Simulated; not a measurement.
## Single-point calculation of CaNiGe

- system: CaNiGe (6 atoms in the cell)
- method: DFT PBE, scalar-relativistic, plane waves, PAW, no spin polarisation

The structure derives from a Materials Project entry. Figures and captions count atoms from 1; the log counts them from 0 in places.

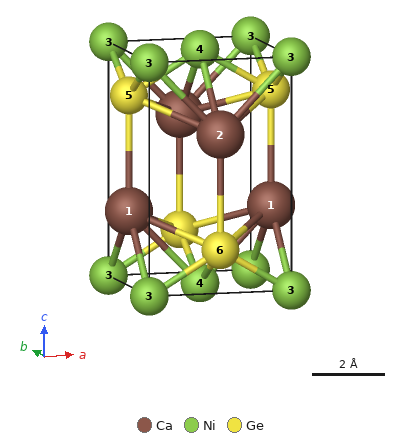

The structure as given in the input (ball-and-stick view of the cell of the calculation, seen slightly off an axis; atoms are numbered from 1 in the order of the input).

Input
```yaml
crystal:
  lattice:
    - [4.15426199, 0.0, 0.0]
    - [0.0, 4.15426199, 0.0]
    - [0.0, 0.0, 6.63787675]
  atoms:
    - { symbol: Ca, position: [0.0, 0.5, 0.32051597] }
    - { symbol: Ca, position: [0.5, 0.0, 0.67948403] }
    - { symbol: Ni, position: [0.0, 0.0, 0.0] }
    - { symbol: Ni, position: [0.5, 0.5, 0.0] }
    - { symbol: Ge, position: [0.0, 0.5, 0.81514419] }
    - { symbol: Ge, position: [0.5, 0.0, 0.18485581] }
basis:
  ecutwfc: 420
  fft_grid_basis: typed
kpoints:
  mp_grid: { grid: [8, 8, 6] }
hamiltonian:
  xc: pbe
  pseudopotentials: { kind: paw }
scf:
  occupations: { method: gaussian, width: 0.05 }
  n_extra_bands: 6
output:
  forces: true
  stress: false
  eigenvalues: true
  bader: false
  write_density: false
  volumetric_format: npy
  band_densities:
    - { e_range: [-0.25, 0.25] }
    - { e_range: [-1.2, 0.0] }
    - { e_range: [0.0, 1.2] }
    - { e_range: [-4.85, -3.22] }
    - { e_range: [-3.22, -1.61] }
    - { e_range: [-10.39, -8.23] }
    - { e_range: [-21.9, -21.72] }
  dos:
    e_range: [-30, 8]
    de: 0.02
    method: { smearing: { sigma: 0.03, scheme: gaussian } }
    projected: { site_lists: { Ca: [Ca], Ge: [Ge], Ni: [Ni] } }
checkpoint:
  read: start.run
  write: ck
  compress: false
  write_wavefunctions: false
  write_every: 100000
```

Hardware: 2 threads of Arm Neoverse N1, 98 GiB of memory available, shared host.

Launched with:
```bash
dft run input.yaml --threads 2 --pin off --max-ram 4096MiB --backend cpu --events-out ev --progress --plain --runs-dir out
```

What the program printed
```
scf.n_extra_bands = 6 over 42 filled bands (N_el = 84.0): the run solves 48 bands
Engine: dft, aarch64-unknown-linux-gnu
Pseudopotentials: kind: paw
Pseudopotential: Ca, paw, valence charge 10, recommended cutoff 420 eV (normal), Ca.paw
Pseudopotential: Ni, paw, valence charge 18, recommended cutoff 420 eV (normal), Ni.paw
Pseudopotential: Ge, paw, valence charge 14, recommended cutoff 420 eV (normal), Ge.paw
Functional definition: PBE
  parameter kappa = 0.804
  parameter beta = 0.06672455060314922
  exchange = pbe_x(kappa = kappa, mu = beta*pi^2/3)
  correlation = pbe_c(beta = beta)
Crystal: 6 atoms, lattice volume = 114.556 Å³
Basis set: ecut = 420 eV, 2207 PW (Γ), exchange–correlation on 60×60×90 points (8 copies of the dense FFT grid, shifted against one another)
Bands: 48, of which v1, the nominal top of the filled ones, is band 42 counted from 1 (41 counted from 0)
Symmetry: 16 space group operations
Space group: P4/nmm (ITA 129), of the structure as read, at distance tolerance 4.9e-5 Å
k-points: 60 of 384
Non-local potential: Ca, projectors of the file, l = 0: 3, l = 1: 2, l = 2: 2
Non-local potential: Ni, projectors of the file, l = 0: 3, l = 1: 2, l = 2: 3, l = 3: 1
Non-local potential: Ge, projectors of the file, l = 0: 2, l = 1: 2, l = 2: 3, l = 3: 1
PAW form: soft (Blöchl's): semilocal exchange-correlation on the pseudo side does not see the compensation charge
PAW one-centre angular grid: Ca, 110 points (default); XC on 64 Gauss nodes
PAW one-centre angular grid: Ni, 590 points (default); XC on 64 Gauss nodes
PAW one-centre angular grid: Ge, 590 points (default); XC on 64 Gauss nodes
Initial density: read from a saved state, or passed on in memory by an earlier SCF of this step, an earlier step, the calling program or the single point that the run made first
Stability of the state it starts from, as read at its close in the unpolarized treatment: not read negative (Ritz values of 1 − χ₀K, real part plus size of imaginary part, from 1.0 to 1.4, by its mixing steps under the symmetry group of the SCF that read it)
Initial wavefunctions: pseudopotential atomic-orbital guess
Functional: x = pbe(κ = 0.804, μ = 0.2195149727645171), c = pbe(β = 0.06672455060314922)
iter 1 solved again at ethr=2.20e-6 eV; its pass at ethr=3.10e-3 eV (dr2=1.85e-3 eV) is discarded
SCF iter   1: F=—  HF=-23906.385116 eV  |F-HF|=—  |Δ(HF+E_count)|=         —  Δρ=9.55e-6  dr2=8.22e-8  ethr=2.20e-6  ⟨swp⟩=2.1  Hψ=17483  notcnv=0
eigensolver tolerance schedule: the retry pair's looser diagonalisation over-reported the residual by 22439.46 of it (diagonalisation noise at an unbounded share of the residual, at the tolerance the schedule requests for it); recorded, not acted on — ethr = c·dr2/N_el stays at c = 1.0e-1
preconditioner: auto → Kerker (q_TF=auto, 2.591 Å⁻¹)  [metal: Δε(μ)=0.027 eV  Ē_g=15.104 eV  σ=0.050 eV  W_gap=0.29  n_scr=36 (ndim 8)  ℏωp=27.8 eV  f_vac=0.000  D(μ)=6.97/eV (n_scr^D=66)]
SCF iter   2: F=—  HF=-23906.385118 eV  |F-HF|=—  |Δ(HF+E_count)|=   1.89e-6  Δρ=3.74e-6  dr2=1.81e-8  ethr=9.79e-11  ⟨swp⟩=8.5  Hψ=15166  notcnv=0
SCF iter   3: F=-23906.385118 eV  HF=-23906.385118 eV  |F-HF|=5.46e-11  |Δ(HF+E_count)|=   3.31e-9  Δρ=1.64e-6  dr2=3.92e-9  ethr=2.15e-11  ⟨swp⟩=2.0  Hψ=8318  notcnv=0
SCF 1 converged in 3 iterations: F = -23906.385118 eV  dr2 = 3.92e-9
  greatest PAW one-centre occupation: 1.001 electrons in one spin orbital (limit 2), on the Ni atom at site 3 (counted from 0), in its partial waves of l = 1
NSCF: frozen V_eff on 59 k-points
SCF converged after 3 iterations
Free energy (F): -23906.385118 eV
Harris-Foulkes:  -23906.385118 eV  (|F-HF|=5.46e-11)
Internal energy: -23906.376410 eV  (E = F + TS)
E sigma→0 (E₀):  -23906.380764 eV
Entropy (-TS):   -0.008707 eV (-1.451 meV/atom)
Fermi energy:    10.854241 eV
--- Per-component energies (eV) ---
  E_band       = -1261.480239
  E_kinetic    = 1352.293258
  E_local      = -18021.229412  (includes V_loc(G=0)·N_el)
  E_nonlocal   = 2242.293490
  E_hartree    = 7839.114524
  E_xc         = -597.448397
  E_vxc        = -693.401710  (∫ρ·V_xc dr)
  E_paw        = -9023.502439  (= ΣΔE_a)
  E_vpaw       = -1819.667878  (= ΣTr[D̂ρ^β])
  E_aug_tail   = 0.001795  (compensation charges beyond the density's cutoff)
  E_ewald      = -7697.899229
  E_smearing   = -0.008707  (= −TS)
  E_closure    = -0.000000  (closes the sum)
  Σ components = -23906.385118   (vs F -23906.385118, Δ=0.00e0)
--- Forces (eV/Å), atoms counted from 1 ---
  atom   1  Ca     0.00000000     0.00000000     0.11625196
  atom   2  Ca     0.00000000     0.00000000    -0.11625196
  atom   3  Ni     0.00000000     0.00000000     0.00000000
  atom   4  Ni     0.00000000     0.00000000    -0.00000000
  atom   5  Ge     0.00000000     0.00000000    -0.14938085
  atom   6  Ge     0.00000000     0.00000000     0.14938085
  max |Σ_I F_I| component: 2.78e-17 eV/Å
--- Band table (eV; the first three rows and the last of 60) ---
  k-point 0: bands = ["-92.1967", "-92.1947", "-52.6323", "-52.6323", "-52.6162", "-52.6162", "-52.5761", "-52.5731", "-29.8872", "-29.8712", "-13.1566", "-13.1566", "-13.1547", "-13.1509", "-13.1502", "-13.1502", "-13.1483", "-13.1456", "-13.1417", "-13.1357", "-10.9925", "-10.9477", "-10.9477", "-10.9098", "-10.8949", "-10.8949", "0.4962", "2.4935", "6.6189", "7.5497", "7.9311", "7.9311", "8.2900", "8.7292", "8.7292", "8.9792", "9.5930", "9.6685", "9.9216", "9.9216", "10.0523", "11.7656", "12.4337", "12.6523", "13.3406", "13.5490", "13.5490", "13.8184"]
  k-point 1: bands = ["-92.1967", "-92.1947", "-52.6323", "-52.6323", "-52.6162", "-52.6162", "-52.5761", "-52.5731", "-29.8871", "-29.8713", "-13.1564", "-13.1564", "-13.1547", "-13.1509", "-13.1503", "-13.1503", "-13.1495", "-13.1450", "-13.1417", "-13.1357", "-10.9890", "-10.9474", "-10.9474", "-10.9130", "-10.8952", "-10.8952", "0.5354", "2.4425", "6.6428", "7.4828", "7.9366", "7.9366", "8.2905", "8.7262", "8.7262", "9.0023", "9.5930", "9.7606", "9.9075", "9.9075", "10.0523", "11.7040", "11.8351", "12.6025", "13.3370", "13.3370", "14.0259", "14.0556"]
  k-point 2: bands = ["-92.1967", "-92.1947", "-52.6323", "-52.6323", "-52.6162", "-52.6162", "-52.5761", "-52.5731", "-29.8869", "-29.8715", "-13.1562", "-13.1562", "-13.1547", "-13.1513", "-13.1510", "-13.1507", "-13.1507", "-13.1445", "-13.1417", "-13.1357", "-10.9810", "-10.9468", "-10.9468", "-10.9203", "-10.8957", "-10.8957", "0.6210", "2.3319", "6.7457", "7.2940", "7.9480", "7.9480", "8.2913", "8.7197", "8.7197", "9.0513", "9.5930", "9.8805", "9.8805", "9.9525", "10.0523", "11.2446", "11.5711", "12.5294", "13.1174", "13.1174", "14.3508", "14.3508"]
  k-point 59: bands = ["-92.1957", "-92.1957", "-52.6340", "-52.6340", "-52.6148", "-52.6148", "-52.5746", "-52.5746", "-29.8744", "-29.8744", "-13.1605", "-13.1605", "-13.1531", "-13.1531", "-13.1478", "-13.1478", "-13.1466", "-13.1466", "-13.1390", "-13.1390", "-11.0018", "-11.0018", "-10.9361", "-10.9361", "-10.9314", "-10.9314", "2.5554", "2.5554", "6.0243", "6.0243", "8.3890", "8.3890", "8.4336", "8.4336", "8.8799", "8.8799", "9.2905", "9.2905", "9.4364", "9.4364", "9.7416", "9.7416", "10.3611", "10.3611", "12.1174", "12.1174", "15.3298", "15.3298"]
--- Band densities, each state counted as filled ---
  window                                       electrons  max residual (eV)  cut levels
  e_range: [-0.25, 0.25]                        2.192708             7.5e-5           0
  e_range: [-1.2, 0]                            4.812500             2.3e-6           0
  e_range: [0, 1.2]                             3.880208             4.0e-5           0
  e_range: [-4.85, -3.22]                       4.270833             1.5e-6           0
  e_range: [-3.22, -1.61]                      13.812500             1.2e-6           0
  e_range: [-10.39, -8.23]                      4.000000             1.7e-6           0
  e_range: [-21.9, -21.72]                     12.000000             2.5e-7           0
```

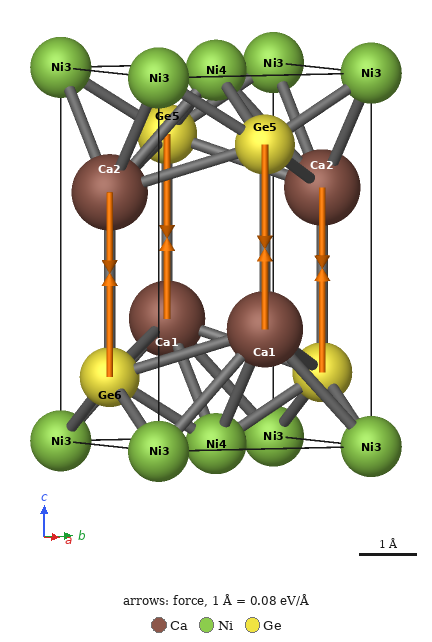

Forces on the atoms as orange arrows (ball-and-stick view of the cell of the calculation, seen at an oblique angle; atoms are numbered from 1 in the order of the input). The largest act on Ge5, Ge6 (0.15 eV/Å); Ca1, Ca2 (0.12 eV/Å). The geometry is not a stationary point of this energy.

Summary

```tsv
quantity	value
outcome	converged
space group (tolerance 0.01 Å)	P4/nmm (129)
electrons treated	84
free energy	−23906.3851 eV
Fermi energy	10.854 eV
gap on the k-point mesh	none (metallic)
largest force (length of the vector)	0.149 eV/Å
wall time	34 s (CPU time 65 s)
peak memory	0.56 GiB
```

Remarks

The run has no spin polarisation, so a magnetic state may lie lower.
